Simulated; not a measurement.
The input:

```
crystal:
  lattice:
    - [4.2800187097, -6.0135580376, 0.0]
    - [4.2800187097, 6.0135580376, 0.0]
    - [0.0, 0.0, 3.7615956685]
  atoms:
    - { symbol: Yb, position: [0.7363656861, 0.2636343139, 0.0] }
    - { symbol: Yb, position: [0.2951845072, 0.2951845072, 0.5] }
    - { symbol: Yb, position: [0.7048154928, 0.7048154928, 0.5] }
    - { symbol: Yb, position: [0.2636343139, 0.7363656861, 0.0] }
    - { symbol: Pb, position: [0.0, 0.0, 0.0] }
basis:
  ecutwfc: 420
kpoints:
  mp_grid: { grid: [6, 6, 10] }
  band_path:
    path:
      - [[0.0, 0.0, 0.0], [-0.5, 0.5, 0.0], [-0.37663925, 0.62336075, 0.0]]
      - [[0.37663925, 0.37663925, 0.0], [0.0, 0.0, 0.0], [0.0, 0.0, 0.5], [0.37663925, 0.37663925, 0.5]]
      - [[-0.37663925, 0.62336075, 0.5], [-0.5, 0.5, 0.5], [-0.5, 0.5, 0.0]]
      - [[0.0, 0.0, 0.0], [0.0, 0.5, 0.0], [0.0, 0.5, 0.5], [0.0, 0.0, 0.5], [-0.5, 0.5, 0.5]]
    npoints: 14
hamiltonian:
  xc: pbe
scf:
  occupations: { method: gaussian, width: 0.1 }
  n_extra_bands: 12
output:
  forces: true
  stress: true
  eigenvalues: true
  populations: true
  dos: { projected: true, de: 0.02, nscf_kmesh: { grid: [8, 8, 12] } }
  bader: true
  write_density: true
  write_potential: true
  elf: true
  volumetric_format: npy
```

Command:
```bash
dft run input.yaml --threads 1 --pin off --max-ram 2560MiB --backend cpu --events-out ev --progress --plain --runs-dir out
```

Predict the main features of the band structure and density of states. The path is Γ–Y–C0|Σ0–Γ–Z–A0|E0–T–Y|Γ–S–R–Z–T.

A metal: 3 bands cross the Fermi level along this path. The last band that the electron count would fill rises to 0.27 eV above the Fermi level between Γ and Y, leaving holes there, and the next band dips to 0.16 eV below it at Γ, holding electrons: an overlap of 0.44 eV. At Y the nearest levels lie 0.21 eV below and 0.12 eV above the Fermi level. 27 bands within 1.5 eV of the Fermi level are narrower than 0.3 eV along the path; they lie between −0.5 and −0.1 eV and signal localised states.

The structure is an invented one, so it need not be a known or stable phase. Spin-orbit coupling is left out, which matters for Pb and Yb.

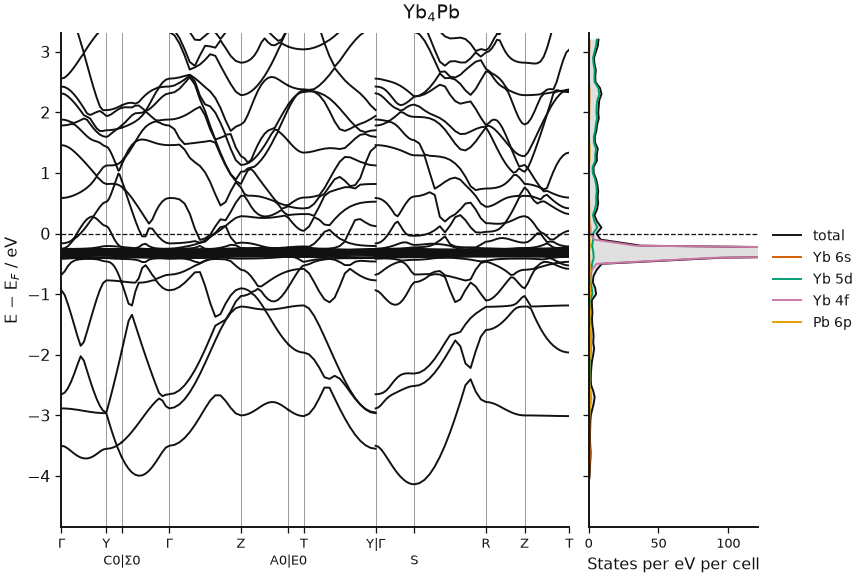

Band structure and density of states. Energies are counted from the Fermi level. The partial curves are projected on Löwdin-orthogonalised atomic shells.

Timing: the PBE single point behind this (5 atoms in its input) needed 4.7 min of wall time on one thread of Arm Neoverse V1, with a peak memory of 1.4 GiB. The host was shared with other jobs. The program was a development build.
